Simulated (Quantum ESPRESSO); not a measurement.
# Run report: Ta, workfunction calculation (part 1 of 3)

Ta (slab, 6 atoms in the cell), computed with Kohn-Sham DFT of a periodic cell, PBE, PseudoDojo 0.4.1 SR PBE standard, no spin polarisation (Quantum ESPRESSO 7.5).

The structure derives from an entry of the Crystallography Open Database.

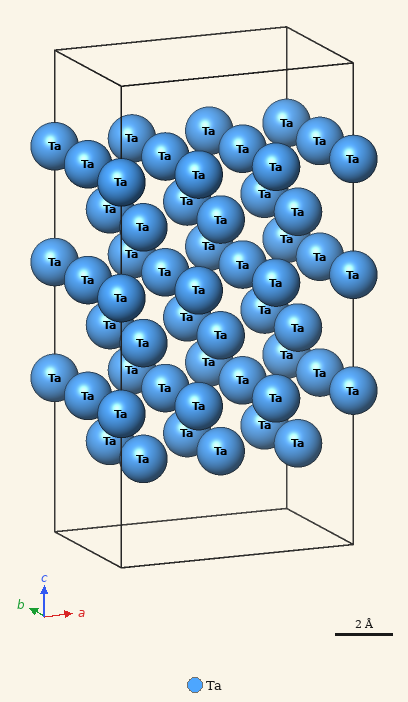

The structure as given in the input (spheres-only view of the 3 × 2 repeat of the cell, with the vacuum cut short, seen slightly off an axis). An atom can appear more than once, as a periodic image.

**The input**
```
&CONTROL
  calculation = 'scf'
  prefix = 'pwscf'
  outdir = './tmp'
  pseudo_dir = './pseudo'
  tprnfor = .true.
  disk_io = 'low'
  tefield = .true.
  dipfield = .true.
/
&SYSTEM
  ibrav = 0
  celldm(1) = 8
  nat = 6
  ntyp = 1
  ecutwfc = 58
  nbnd = 51
  occupations = 'smearing'
  smearing = 'fd'
  degauss = 0.00367493
  edir = 3
  emaxpos = 0.9804
  eopreg = 0.0391
  eamp = 0
/
&ELECTRONS
  conv_thr = 6d-09
  electron_maxstep = 150
  mixing_beta = 0.3
  mixing_mode = 'local-TF'
/
ATOMIC_SPECIES
Ta   180.9479 Ta.upf
CELL_PARAMETERS alat
  0.7048656279801   0.0000000000000   0.0000000000000
  0.0000000000000   0.7048656279801   0.0000000000000
  0.0000000000000   0.0000000000000   6.0353128105236
ATOMIC_POSITIONS crystal
Ta     0.5000000000    0.5000000000    0.2935420744
Ta     0.0000000000    0.0000000000    0.3761252446
Ta     0.5000000000    0.5000000000    0.4587084149
Ta     0.0000000000    0.0000000000    0.5412915851
Ta     0.5000000000    0.5000000000    0.6238747554
Ta     0.0000000000    0.0000000000    0.7064579256
K_POINTS automatic
9 9 1 0 0 0
```

**File pp_density.in**
```
&INPUTPP
  prefix = 'pwscf'
  outdir = './tmp'
  filplot = 'density.dat'
  plot_num = 0
/
&PLOT
  nfile = 1
  filepp(1) = 'density.dat'
  iflag = 3
  output_format = 6
  fileout = 'density.cube'
/
```

**File pp_potential.in**
```
&INPUTPP
  prefix = 'pwscf'
  outdir = './tmp'
  filplot = 'potential.dat'
  plot_num = 11
/
&PLOT
  nfile = 1
  filepp(1) = 'potential.dat'
  iflag = 3
  output_format = 6
  fileout = 'potential.cube'
/
```

**File pp_elf.in**
```
&INPUTPP
  prefix = 'pwscf'
  outdir = './tmp'
  filplot = 'elf.dat'
  plot_num = 8
/
&PLOT
  nfile = 1
  filepp(1) = 'elf.dat'
  iflag = 3
  output_format = 6
  fileout = 'elf.cube'
/
```

Run on 2 threads of Arm Neoverse V2, 24 GiB of memory available, shared host.

Command:
```bash
OMP_NUM_THREADS=1 mpirun -n 2 pw.x -nk 2 -in pw.in > pw.out
OMP_NUM_THREADS=1 mpirun -n 1 pp.x -in pp_density.in > pp_density.out
OMP_NUM_THREADS=1 mpirun -n 1 pp.x -in pp_potential.in > pp_potential.out
OMP_NUM_THREADS=1 mpirun -n 1 pp.x -in pp_elf.in > pp_elf.out
```

**Log**
```
This program is part of the open-source Quantum ESPRESSO suite
     for quantum simulation of materials; please cite
         "P. Giannozzi et al., J. Phys.:Condens. Matter 21 395502 (2009);
         "P. Giannozzi et al., J. Phys.:Condens. Matter 29 465901 (2017);
         "P. Giannozzi et al., J. Chem. Phys. 152 154105 (2020);
          URL
     in publications or presentations arising from this work. More details at

     Presently no symmetry can be used with electric field

     K-points division:     npool     =       2
     Subspace diagonalization in iterative solution of the eigenvalue problem:
     a serial algorithm will be used

     G-vector sticks info
     --------------------
     sticks:   dense  smooth     PW     G-vecs:    dense   smooth      PW
     Sum         593     593    177                91771    91771   15023

     Using Slab Decomposition

     bravais-lattice index     =            0
     lattice parameter (alat)  =       8.0000  a.u.
     unit-cell volume          =    1535.2617 (a.u.)^3
     number of atoms/cell      =            6
     number of atomic types    =            1
     number of electrons       =        78.00
     number of Kohn-Sham states=           51
     kinetic-energy cutoff     =      58.0000  Ry
     charge density cutoff     =     232.0000  Ry
     scf convergence threshold =      6.0E-09
     mixing beta               =       0.3000
     number of iterations used =            8  local-TF  mixing
     Exchange-correlation= PBE
                           (   1   4   3   4   0   0   0)

     celldm(1)=   8.000000  celldm(2)=   0.000000  celldm(3)=   0.000000
     celldm(4)=   0.000000  celldm(5)=   0.000000  celldm(6)=   0.000000

     crystal axes: (cart. coord. in units of alat)
               a(1) = (   0.704866   0.000000   0.000000 )
               a(2) = (   0.000000   0.704866   0.000000 )
               a(3) = (   0.000000   0.000000   6.035313 )

     reciprocal axes: (cart. coord. in units 2 pi/alat)
               b(1) = (  1.418710  0.000000  0.000000 )
               b(2) = (  0.000000  1.418710  0.000000 )
               b(3) = (  0.000000  0.000000  0.165691 )

     PseudoPot. # 1 for Ta read from file:
     Ta.upf
     Pseudo is Norm-conserving + core correction, Zval = 13.0
     Generated using ONCVPSP code by D. R. Hamann
     Using radial grid of 1450 points,  8 beta functions with:
                l(1) =   0
                l(2) =   0
                l(3) =   1
                l(4) =   1
                l(5) =   2
                l(6) =   2
                l(7) =   3
                l(8) =   3

     atomic species   valence    mass     pseudopotential
     Ta               13.00   180.94790     Ta( 1.00)

     No symmetry found

   Cartesian axes

     site n.     atom                  positions (alat units)
         1        Ta     tau(   1) = (   0.3524328   0.3524328   1.7716182  )
         2        Ta     tau(   2) = (   0.0000000   0.0000000   2.2700335  )
         3        Ta     tau(   3) = (   0.3524328   0.3524328   2.7684488  )
         4        Ta     tau(   4) = (   0.0000000   0.0000000   3.2668640  )
         5        Ta     tau(   5) = (   0.3524328   0.3524328   3.7652793  )
         6        Ta     tau(   6) = (   0.0000000   0.0000000   4.2636946  )

     number of k points=    41  Fermi-Dirac smearing, width (Ry)=  0.0037
                       cart. coord. in units 2pi/alat
        k(    1) = (   0.0000000   0.0000000   0.0000000), wk =   0.0246914
        k(    2) = (   0.0000000   0.1576345   0.0000000), wk =   0.0493827
        k(    3) = (   0.0000000   0.3152689   0.0000000), wk =   0.0493827
        k(    4) = (   0.0000000   0.4729034   0.0000000), wk =   0.0493827
        k(    5) = (   0.0000000   0.6305378   0.0000000), wk =   0.0493827
        k(    6) = (   0.1576345   0.0000000   0.0000000), wk =   0.0493827
        k(    7) = (   0.1576345   0.1576345   0.0000000), wk =   0.0493827
        k(    8) = (   0.1576345   0.3152689   0.0000000), wk =   0.0493827
        k(    9) = (   0.1576345   0.4729034   0.0000000), wk =   0.0493827
        k(   10) = (   0.1576345   0.6305378   0.0000000), wk =   0.0493827
        k(   11) = (   0.1576345  -0.6305378   0.0000000), wk =   0.0493827
        k(   12) = (   0.1576345  -0.4729034   0.0000000), wk =   0.0493827
        k(   13) = (   0.1576345  -0.3152689   0.0000000), wk =   0.0493827
        k(   14) = (   0.1576345  -0.1576345   0.0000000), wk =   0.0493827
        k(   15) = (   0.3152689   0.0000000   0.0000000), wk =   0.0493827
        k(   16) = (   0.3152689   0.1576345   0.0000000), wk =   0.0493827
        k(   17) = (   0.3152689   0.3152689   0.0000000), wk =   0.0493827
        k(   18) = (   0.3152689   0.4729034   0.0000000), wk =   0.0493827
        k(   19) = (   0.3152689   0.6305378   0.0000000), wk =   0.0493827
        k(   20) = (   0.3152689  -0.6305378   0.0000000), wk =   0.0493827
        k(   21) = (   0.3152689  -0.4729034   0.0000000), wk =   0.0493827
        k(   22) = (   0.3152689  -0.3152689   0.0000000), wk =   0.0493827
        k(   23) = (   0.3152689  -0.1576345   0.0000000), wk =   0.0493827
        k(   24) = (   0.4729034   0.0000000   0.0000000), wk =   0.0493827
        k(   25) = (   0.4729034   0.1576345   0.0000000), wk =   0.0493827
        k(   26) = (   0.4729034   0.3152689   0.0000000), wk =   0.0493827
        k(   27) = (   0.4729034   0.4729034   0.0000000), wk =   0.0493827
        k(   28) = (   0.4729034   0.6305378   0.0000000), wk =   0.0493827
        k(   29) = (   0.4729034  -0.6305378   0.0000000), wk =   0.0493827
        k(   30) = (   0.4729034  -0.4729034   0.0000000), wk =   0.0493827
        k(   31) = (   0.4729034  -0.3152689   0.0000000), wk =   0.0493827
        k(   32) = (   0.4729034  -0.1576345   0.0000000), wk =   0.0493827
        k(   33) = (   0.6305378   0.0000000   0.0000000), wk =   0.0493827
        k(   34) = (   0.6305378   0.1576345   0.0000000), wk =   0.0493827
        k(   35) = (   0.6305378   0.3152689   0.0000000), wk =   0.0493827
        k(   36) = (   0.6305378   0.4729034   0.0000000), wk =   0.0493827
        k(   37) = (   0.6305378   0.6305378   0.0000000), wk =   0.0493827
        k(   38) = (   0.6305378  -0.6305378   0.0000000), wk =   0.0493827
        k(   39) = (   0.6305378  -0.4729034   0.0000000), wk =   0.0493827
        k(   40) = (   0.6305378  -0.3152689   0.0000000), wk =   0.0493827
        k(   41) = (   0.6305378  -0.1576345   0.0000000), wk =   0.0493827

     Dense  grid:    91771 G-vectors     FFT dimensions: (  27,  27, 240)

     Initial potential from superposition of free atoms

     starting charge      77.9945, renormalised to      78.0000

     negative rho (up, down):  4.560E-05 0.000E+00

     Adding external electric field

     Computed dipole along edir(3) :
        Dipole                0.0000 Ry au,          0.0000 Debye
        Dipole field          0.0000 Ry au,

        Potential amp.       -0.0000 Ry
        Total length         46.3947 bohr

     Starting wfcs are   60 randomized atomic wfcs

     Self-consistent Calculation

     iteration #  1     ecut=    58.00 Ry     beta= 0.30
     Davidson diagonalization with overlap
     ethr =  1.00E-02,  avg # of iterations =  2.8

     Adding external electric field

     Computed dipole along edir(3) :
        Dipole                0.0002 Ry au,          0.0004 Debye
        Dipole field          0.0000 Ry au,

        Potential amp.       -0.0001 Ry
        Total length         46.3947 bohr

     total energy              =    -781.00202901 Ry
     estimated scf accuracy    <       7.98802200 Ry

     iteration #  2     ecut=    58.00 Ry     beta= 0.30
     Davidson diagonalization with overlap
     ethr =  1.00E-02,  avg # of iterations =  1.0

     Adding external electric field

     Computed dipole along edir(3) :
        Dipole                0.0003 Ry au,          0.0009 Debye
        Dipole field          0.0000 Ry au,

        Potential amp.       -0.0003 Ry
        Total length         46.3947 bohr

     total energy              =    -780.92068894 Ry
     estimated scf accuracy    <       2.26465197 Ry

     iteration #  3     ecut=    58.00 Ry     beta= 0.30
     Davidson diagonalization with overlap
     ethr =  2.90E-03,  avg # of iterations =  1.1

     Adding external electric field

     Computed dipole along edir(3) :
        Dipole                0.0004 Ry au,          0.0009 Debye
        Dipole field          0.0000 Ry au,

        Potential amp.       -0.0003 Ry
        Total length         46.3947 bohr

     total energy              =    -780.94402950 Ry
     estimated scf accuracy    <       0.13930135 Ry

     iteration #  4     ecut=    58.00 Ry     beta= 0.30
     Davidson diagonalization with overlap
     ethr =  1.79E-04,  avg # of iterations =  5.4

     Adding external electric field

     Computed dipole along edir(3) :
        Dipole                0.0003 Ry au,          0.0008 Debye
        Dipole field          0.0000 Ry au,

        Potential amp.       -0.0002 Ry
        Total length         46.3947 bohr

     total energy              =    -780.94249338 Ry
     estimated scf accuracy    <       0.03684612 Ry

     iteration #  5     ecut=    58.00 Ry     beta= 0.30
     Davidson diagonalization with overlap
     ethr =  4.72E-05,  avg # of iterations =  4.2

     Adding external electric field

     Computed dipole along edir(3) :
        Dipole                0.0003 Ry au,          0.0008 Debye
        Dipole field          0.0000 Ry au,

        Potential amp.       -0.0002 Ry
        Total length         46.3947 bohr

     total energy              =    -780.94911181 Ry
     estimated scf accuracy    <       0.01807775 Ry

     iteration #  6     ecut=    58.00 Ry     beta= 0.30
     Davidson diagonalization with overlap
     ethr =  2.32E-05,  avg # of iterations =  2.2

     Adding external electric field

     Computed dipole along edir(3) :
        Dipole                0.0001 Ry au,          0.0003 Debye
        Dipole field          0.0000 Ry au,

        Potential amp.       -0.0001 Ry
        Total length         46.3947 bohr

     total energy              =    -780.94712824 Ry
     estimated scf accuracy    <       0.00948796 Ry

     iteration #  7     ecut=    58.00 Ry     beta= 0.30
     Davidson diagonalization with overlap
     ethr =  1.22E-05,  avg # of iterations =  3.3

     Adding external electric field

     Computed dipole along edir(3) :
        Dipole                0.0000 Ry au,          0.0001 Debye
        Dipole field          0.0000 Ry au,

        Potential amp.       -0.0000 Ry
        Total length         46.3947 bohr

     total energy              =    -780.94693123 Ry
     estimated scf accuracy    <       0.01645154 Ry

     iteration #  8     ecut=    58.00 Ry     beta= 0.30
     Davidson diagonalization with overlap
     ethr =  1.22E-05,  avg # of iterations =  1.4

     negative rho (up, down):  4.469E-04 0.000E+00

     Adding external electric field

     Computed dipole along edir(3) :
        Dipole               -0.0000 Ry au,         -0.0001 Debye
        Dipole field         -0.0000 Ry au,

        Potential amp.        0.0000 Ry
        Total length         46.3947 bohr

     total energy              =    -780.94480509 Ry
     estimated scf accuracy    <       0.01676994 Ry

     iteration #  9     ecut=    58.00 Ry     beta= 0.30
     Davidson diagonalization with overlap
     ethr =  1.22E-05,  avg # of iterations =  3.5

     negative rho (up, down):  3.539E-03 0.000E+00

     Adding external electric field

     Computed dipole along edir(3) :
        Dipole               -0.0001 Ry au,         -0.0001 Debye
        Dipole field         -0.0000 Ry au,

        Potential amp.        0.0000 Ry
        Total length         46.3947 bohr

     total energy              =    -780.94612775 Ry
     estimated scf accuracy    <       0.02145544 Ry

     iteration # 10     ecut=    58.00 Ry     beta= 0.30
     Davidson diagonalization with overlap
     ethr =  1.22E-05,  avg # of iterations =  1.1

     negative rho (up, down):  2.309E-03 0.000E+00

     Adding external electric field

     Computed dipole along edir(3) :
        Dipole               -0.0000 Ry au,         -0.0001 Debye
        Dipole field         -0.0000 Ry au,

        Potential amp.        0.0000 Ry
        Total length         46.3947 bohr

     total energy              =    -780.94654387 Ry
     estimated scf accuracy    <       0.00342649 Ry

     iteration # 11     ecut=    58.00 Ry     beta= 0.30
     Davidson diagonalization with overlap
     ethr =  4.39E-06,  avg # of iterations =  2.0

     negative rho (up, down):  8.783E-05 0.000E+00

     Adding external electric field

     Computed dipole along edir(3) :
        Dipole                0.0001 Ry au,          0.0001 Debye
        Dipole field          0.0000 Ry au,

        Potential amp.       -0.0000 Ry
        Total length         46.3947 bohr

     total energy              =    -780.94654024 Ry
     estimated scf accuracy    <       0.00263766 Ry

     iteration # 12     ecut=    58.00 Ry     beta= 0.30
     Davidson diagonalization with overlap
     ethr =  3.38E-06,  avg # of iterations =  2.7

     negative rho (up, down):  3.324E-04 0.000E+00

     Adding external electric field

     Computed dipole along edir(3) :
        Dipole                0.0001 Ry au,          0.0002 Debye
        Dipole field          0.0000 Ry au,

        Potential amp.       -0.0001 Ry
        Total length         46.3947 bohr

     total energy              =    -780.94660964 Ry
     estimated scf accuracy    <       0.00031899 Ry

     iteration # 13     ecut=    58.00 Ry     beta= 0.30
     Davidson diagonalization with overlap
     c_bands:  1 eigenvalues not converged
     c_bands:  1 eigenvalues not converged
     ethr =  4.09E-07,  avg # of iterations =  5.9

     Adding external electric field

     Computed dipole along edir(3) :
        Dipole                0.0000 Ry au,          0.0001 Debye
        Dipole field          0.0000 Ry au,

        Potential amp.       -0.0000 Ry
        Total length         46.3947 bohr

     total energy              =    -780.94663027 Ry
     estimated scf accuracy    <       0.00000747 Ry

     iteration # 14     ecut=    58.00 Ry     beta= 0.30
     Davidson diagonalization with overlap
     ethr =  9.57E-09,  avg # of iterations =  5.9

     Adding external electric field

     Computed dipole along edir(3) :
        Dipole                0.0000 Ry au,          0.0001 Debye
        Dipole field          0.0000 Ry au,

        Potential amp.       -0.0000 Ry
        Total length         46.3947 bohr

     total energy              =    -780.94663611 Ry
     estimated scf accuracy    <       0.00000109 Ry

     iteration # 15     ecut=    58.00 Ry     beta= 0.30
     Davidson diagonalization with overlap
     ethr =  1.40E-09,  avg # of iterations =  2.3

     Adding external electric field
```

Run time: the Quantum ESPRESSO run behind this took 6 min (wall time) on 2 MPI ranks of Arm Neoverse V2. The machine was shared with other jobs, which can slow a run.
